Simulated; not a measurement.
# Sn₂Ir: field-gradient calculation

The run: field-gradient calculation of Sn₂Ir (R-3m, 3 atoms in the cell). Method and program: DFT, LDA, PAW with the program's default frozen-core files, scalar-relativistic, no spin polarisation.

The structure derives from an entry of the Crystallography Open Database. It belongs to a series of runs on one base structure; here: equal xy, yz and zx shear strains of -2 %, PAW files. Figures and captions count atoms from 1; the log counts them from 0 in places.

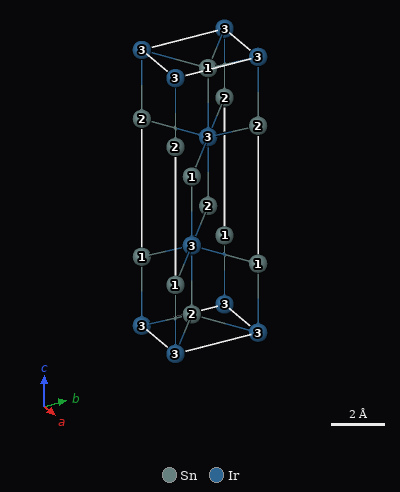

Fig. 1: The structure (ball-and-stick view of the cell 3 times as large as that of the calculation, set on its symmetry axes, seen slightly off an axis; atoms are numbered from 1 in the order of the input). An atom can appear more than once, as a periodic image.

### The input
```yaml
crystal:
  lattice:
    - [-0.06338, 3.13731, 3.13731]
    - [3.13731, -0.06338, 3.13731]
    - [3.13731, 3.13731, -0.06338]
  atoms:
    - { symbol: Sn, position: [0.25, 0.25, 0.25] }
    - { symbol: Sn, position: [0.75, 0.75, 0.75] }
    - { symbol: Ir, position: [0.0, 0.0, 0.0] }
kpoints:
  mp_grid: { grid: [10, 10, 10] }
scf:
  occupations: { method: fermi_dirac, width: 0.03 }
hamiltonian:
  xc: lda
  pseudopotentials: { kind: paw }
output:
  forces: true
  stress: true
  eigenvalues: true
  efg: { contact_densities: true }
  write_density: true
  write_potential: true
  elf: true
  volumetric_format: npy
```

Hardware: 1 thread of Arm Neoverse V1, 24 GiB of memory available, shared host.

Command:
```bash
dft run input.yaml --threads 1 --pin off --max-ram 4096MiB --backend cpu --events-out ev --progress --plain --runs-dir out
```

### Log
```
Sn, Ir: output.efg is read without spin–orbit coupling, which moves field gradients at and beside such atoms by some per cent and up to a factor of two; PAW files take it under magnetization.noncollinear and magnetization.spin_orbit
Engine: dft, aarch64-unknown-linux-gnu
Pseudopotentials: kind: paw
Pseudopotential: Sn, paw, valence charge 14, recommended cutoff 420 eV (normal), Sn.paw
Pseudopotential: Ir, paw, valence charge 17, recommended cutoff 420 eV (normal), Ir.paw
Functional definition: SPW92
  exchange = slater_x
  correlation = pw_c
Crystal: 3 atoms, lattice volume = 63.631 Å³
Basis set: ecut = 420 eV, 1241 PW (Γ)
Bands: 27, of which v1, the nominal top of the filled ones, is band 23 counted from 1 (22 counted from 0)
Symmetry: 12 space group operations
Space group: R-3m (ITA 166), of the structure as read, at distance tolerance 4.0e-5 Å
k-points: 116 of 1000
Non-local potential: Sn, projectors of the file, l = 0: 2, l = 1: 2, l = 2: 2, l = 3: 2
Non-local potential: Ir, projectors of the file, l = 0: 3, l = 1: 2, l = 2: 2, l = 3: 1
PAW form: soft (Blöchl's): semilocal exchange-correlation on the pseudo side does not see the compensation charge
PAW frozen core: Sn, regenerated for the run's functional, and the local potential with it (the file was generated under x = pbe(κ = 0.804, μ = 0.2195149727645171), c = pbe(β = 0.06672455060314922))
PAW frozen core: Ir, regenerated for the run's functional, and the local potential with it (the file was generated under x = pbe(κ = 0.804, μ = 0.2195149727645171), c = pbe(β = 0.06672455060314922))
PAW one-centre angular grid: Sn, 590 points (default); XC on 64 Gauss nodes
PAW one-centre angular grid: Ir, 590 points (default); XC on 64 Gauss nodes
Initial density: superposition of atomic densities (neutral atoms: chi_scale 0, normalization atom), corrected by the library's trained network
Initial wavefunctions: pseudopotential atomic-orbital guess
Functional: x = slater, c = lda
SCF iter   1: F=—  HF=-23423.337154 eV  |F-HF|=—  |Δ(HF+E_count)|=         —  Δρ=8.21e-3  dr2=1.85e-2  ethr=1.77e-3  ⟨swp⟩=6.4  Hψ=13723  notcnv=0
preconditioner: auto → LDOS  [metal: Δε(μ)=0.023 eV  Ē_g=16.883 eV  σ=0.030 eV  W_gap=0.18  n_scr=14 (ndim 8)  ℏωp=28.3 eV  f_vac=0.036  D(μ)=1.31/eV (n_scr^D=8)  β→1.0]
SCF iter   2: F=—  HF=-23423.334476 eV  |F-HF|=—  |Δ(HF+E_count)|=   2.68e-3  Δρ=3.45e-3  dr2=6.71e-3  ethr=4.10e-5  ⟨swp⟩=2.0  Hψ=6703  notcnv=0  defer=25
SCF iter   3: F=—  HF=-23423.331296 eV  |F-HF|=—  |Δ(HF+E_count)|=   3.18e-3  Δρ=7.71e-4  dr2=3.41e-4  ethr=1.49e-5  ⟨swp⟩=2.0  Hψ=5752  notcnv=0  defer=25
SCF iter   4: F=—  HF=-23423.331215 eV  |F-HF|=—  |Δ(HF+E_count)|=   8.09e-5  Δρ=1.74e-4  dr2=1.17e-5  ethr=7.58e-7  ⟨swp⟩=3.0  Hψ=5790  notcnv=0  defer=25
SCF iter   5: F=—  HF=-23423.331208 eV  |F-HF|=—  |Δ(HF+E_count)|=   6.89e-6  Δρ=3.57e-5  dr2=5.48e-7  ethr=2.60e-8  ⟨swp⟩=2.0  Hψ=5243  notcnv=0  defer=25
SCF iter   6: F=-23423.331209 eV  HF=-23423.331209 eV  |F-HF|=1.22e-8  |Δ(HF+E_count)|=   9.58e-8  Δρ=7.18e-6  dr2=2.87e-8  ethr=2.22e-10  ⟨swp⟩=10.9  Hψ=22826  notcnv=0
SCF 1 converged in 6 iterations: F = -23423.331209 eV  dr2 = 2.87e-8
  greatest PAW one-centre occupation: 1.000 electrons in one spin orbital (limit 2), on the Ir atom at site 2 (counted from 0), in its partial waves of l = 0
```

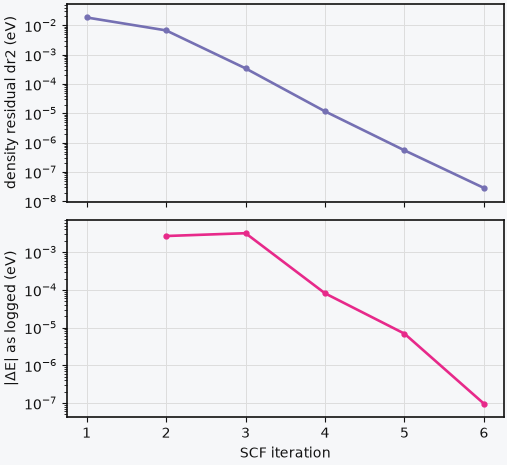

Fig. 2: Convergence of the self-consistent field: density residual dr2 and size of the energy change against the SCF iteration. The residual falls at every step.

```
SCF converged after 6 iterations
Free energy (F): -23423.331209 eV
Harris-Foulkes:  -23423.331209 eV  (|F-HF|=1.22e-8)
Internal energy: -23423.327247 eV  (E = F + TS)
E sigma→0 (E₀):  -23423.329228 eV
Entropy (-TS):   -0.003962 eV (-1.321 meV/atom)
Fermi energy:    14.462933 eV
--- Per-component energies (eV) ---
  E_band       = -315.307924
  E_kinetic    = 1005.639053
  E_local      = -3275.606251  (includes V_loc(G=0)·N_el)
  E_nonlocal   = 26.405910
  E_hartree    = 1692.524054
  E_xc         = -1025.116818
  E_vxc        = -498.467957  (∫ρ·V_xc dr)
  E_paw        = -16949.299060  (= ΣΔE_a)
  E_vpaw       = -958.322260  (= ΣTr[D̂ρ^β])
  E_aug_tail   = 0.000051  (compensation charges beyond the density's cutoff)
  E_ewald      = -4899.135584
  E_core_change = 1.261399  (= ΣΔE_core)
  E_smearing   = -0.003962  (= −TS)
  E_closure    = 0.000000  (closes the sum)
  Σ components = -23423.331209   (vs F -23423.331209, Δ=0.00e0)
--- Forces (eV/Å), atoms counted from 1 ---
  atom   1  Sn     0.14913819     0.14913819     0.14913819
  atom   2  Sn    -0.14913819    -0.14913819    -0.14913819
  atom   3  Ir    -0.00000000    -0.00000000     0.00000000
  max |Σ_I F_I| component: 2.78e-17 eV/Å
--- Stress (GPa, compression-positive) ---
       -1.956083       1.284473       1.284473
        1.284473      -1.956083       1.284473
        1.284473       1.284473      -1.956083
  P = ⅓ Tr σ = -1.9561 GPa (-19.561 kbar)
--- PAW observables at the nuclei: V_zz in 10²¹ V/m², potentials from the cell's mean, atoms counted from 1 ---
  atom   1  Sn V_zz =    -2.762971   η = 0.0000   by run symmetry: allowed
            electrostatic potential = -8179.365486 V   contact ρ = 1231434.801415 e/Å³
  atom   2  Sn V_zz =    -2.762971   η = 0.0000   by run symmetry: allowed
            electrostatic potential = -8179.365486 V   contact ρ = 1231434.801415 e/Å³
  atom   3  Ir V_zz =    -2.807431   η = 0.0000   by run symmetry: allowed
            electrostatic potential = -15786.393003 V   contact ρ = 11123746.887298 e/Å³
--- Band table (eV; the first three rows and the last of 116) ---
  k-point 0: bands = ["-77.1262", "-34.0022", "-33.9806", "-33.9806", "-6.9668", "-6.9668", "-6.8470", "-6.8470", "-6.8441", "-6.6925", "-6.6816", "-6.6816", "-6.5494", "-6.5494", "2.8624", "10.0436", "10.0436", "10.1045", "12.0701", "12.3501", "12.3501", "18.0594", "18.0717", "18.0717", "18.3130", "18.3130", "18.4960"]
  k-point 1: bands = ["-77.1262", "-34.0022", "-33.9808", "-33.9807", "-6.9568", "-6.9567", "-6.8457", "-6.8429", "-6.8405", "-6.6959", "-6.6855", "-6.6842", "-6.5601", "-6.5600", "2.9844", "9.5377", "10.1062", "10.1593", "12.3013", "12.3041", "12.6453", "16.3421", "17.3283", "17.4499", "18.3781", "18.5930", "18.5984"]
  k-point 2: bands = ["-77.1262", "-34.0023", "-33.9810", "-33.9807", "-6.9279", "-6.9274", "-6.8404", "-6.8310", "-6.8294", "-6.7059", "-6.6968", "-6.6932", "-6.5910", "-6.5903", "3.3446", "8.6402", "10.2724", "10.3220", "12.2129", "12.2157", "13.4917", "14.7355", "16.3961", "16.5266", "17.8501", "18.6379", "18.6585"]
  k-point 115: bands = ["-77.1262", "-34.0037", "-33.9808", "-33.9808", "-6.7932", "-6.7691", "-6.7691", "-6.7667", "-6.7667", "-6.7617", "-6.7605", "-6.7605", "-6.7488", "-6.7488", "5.3468", "6.3065", "10.6992", "10.6992", "11.3909", "12.4156", "12.4156", "14.2810", "14.2810", "15.5273", "16.9078", "18.4946", "18.4946"]
```

### File v_z.tsv
```
# z_ang	v_es[eV]	v_tot[eV]
# format = dft-planar-average/11
# xc	lda
# density_cutoff_ev	1680
# datasets	Sn=:simpson_from_first_knot:soft:shift=-1220914	Ir=:simpson_from_first_knot:soft:shift=-1846153
# lattice	-0.063380000	3.137310000	3.137310000
# lattice	3.137310000	-0.063380000	3.137310000
# lattice	3.137310000	3.137310000	-0.063380000
# sites	3
# site	50	1.552810000	1.552810000	1.552810000
# site	50	4.658430000	4.658430000	4.658430000
# site	77	0.000000000	0.000000000	0.000000000
0.000000	2.850813e0	-1.057766e1
0.147909	3.036039e0	-1.039714e1
0.295819	3.652333e0	-9.785777e0
0.443728	4.834486e0	-8.587119e0
0.591637	6.581590e0	-6.780343e0
0.739547	8.669890e0	-4.571771e0
0.887456	1.073504e1	-2.305983e0
1.035365	1.236903e1	-3.672059e-1
1.183274	1.329220e1	9.811851e-1
1.331184	1.351011e1	1.739948e0
1.479093	1.328207e1	2.136987e0
1.627002	1.291052e1	2.417341e0
1.774912	1.263378e1	2.745931e0
1.922821	1.258727e1	3.185712e0
2.070730	1.269603e1	3.605324e0
2.218640	1.276154e1	3.776803e0
2.366549	1.269603e1	3.605324e0
2.514458	1.258727e1	3.185712e0
2.662367	1.263378e1	2.745931e0
2.810277	1.291052e1	2.417341e0
2.958186	1.328207e1	2.136987e0
3.106095	1.351011e1	1.739948e0
3.254005	1.329220e1	9.811851e-1
3.401914	1.236903e1	-3.672059e-1
3.549823	1.073504e1	-2.305983e0
3.697733	8.669890e0	-4.571771e0
3.845642	6.581590e0	-6.780343e0
3.993551	4.834486e0	-8.587119e0
4.141460	3.652333e0	-9.785777e0
4.289370	3.036039e0	-1.039714e1
```

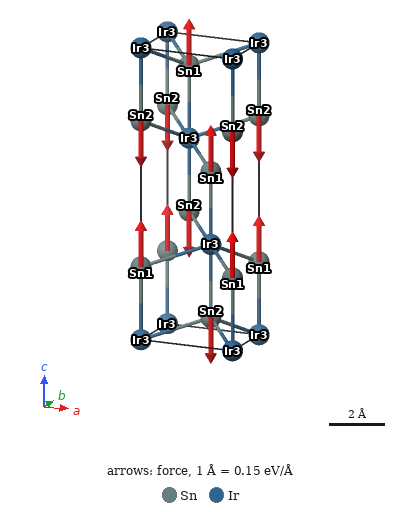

Fig. 3: Forces on the atoms as red arrows (ball-and-stick view of the cell 3 times as large as that of the calculation, set on its symmetry axes, seen slightly off an axis; atoms are numbered from 1 in the order of the input). The largest act on Sn1, Sn2 (0.26 eV/Å). The geometry is not a stationary point of this energy.

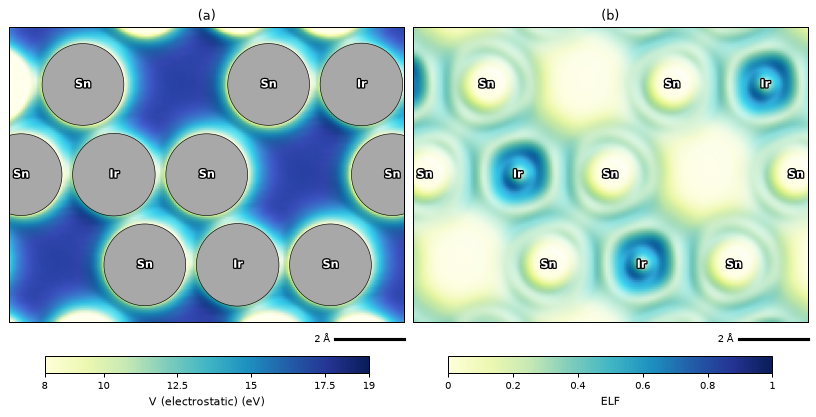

Fig. 4: (a) electrostatic potential (local pseudopotential plus Hartree) felt by an electron; (b) electron localisation function on the (110) plane of the conventional cell. Grey discs, where drawn, cover atomic cores. Atoms in the plane: Sn and Ir. Sn–Ir (2.69 Å): the ELF is about 0.40 at the midpoint (nearly free electrons, as in a simple metal). Sn–Ir (2.76 Å): the ELF is about 0.40 at the midpoint, as expected for metallic bonding. The strong features right at Ir lie inside the PAW spheres (semicore, d or f shells) and say nothing about bonding. Outside the cores the potential energy rises away from the atoms and is highest about 2.7 Å from the nearest atoms; outside the discs it spans about 9 eV, and its zero is arbitrary. Core electrons are frozen (PAW), so the fields are smoothed inside the atomic spheres.

### Summary

```json
{"quantity": "outcome", "value": "converged"}
{"quantity": "space group (tolerance 0.01 Å)", "value": "R-3m (166)"}
{"quantity": "electrons treated", "value": "45"}
{"quantity": "free energy", "value": "−23423.3312 eV"}
{"quantity": "Fermi energy", "value": "14.463 eV"}
{"quantity": "pressure", "value": "−1.96 GPa"}
{"quantity": "field gradient V_zz (10²¹ V/m²)", "value": "Sn −2.76, Sn −2.76, Ir −2.81"}
{"quantity": "largest force (length of the vector)", "value": "0.258 eV/Å"}
{"quantity": "wall time", "value": "16 s"}
{"quantity": "peak memory", "value": "0.5 GiB"}
```

### Remarks

The program warns: the field gradients leave out spin–orbit coupling. Spin–orbit coupling is left out, which matters for Ir.
